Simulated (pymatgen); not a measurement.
# Ca₄As₂O with part of its As replaced by N

Ca₄As₂O, tetragonal, space group I4/mmm (No. 139); a = 4.546 Å and c = 15.406 Å (computed by DFT). Kinematic patterns for neutrons of 1.909 Å, with 50 % of the As atoms replaced at random by N. Each pattern is scaled to its strongest line.

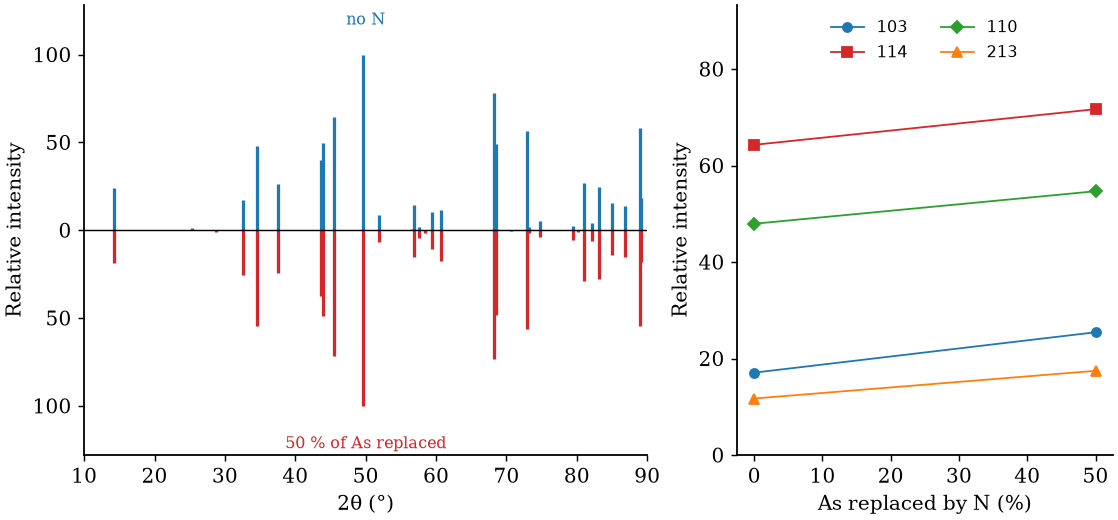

(103) at 32.57° changes most, from 17 % of the strongest line to 25 %. For neutrons As has a scattering length of 6.6 fm and N one of 9.4 fm, so the site's average goes to 8.0 fm. The cell was kept fixed, so the lines stay where they are; in a real solid solution the lattice constants would change too and shift them. The structure is taken as given: this run doesn't tell whether it is the form that the compound takes at room conditions.

What the underlying runs cost (pymatgen, neutron powder pattern, Ca4As2O): 2 runs, 1.3 s each, on 1 thread of Arm Neoverse V2, shared host.
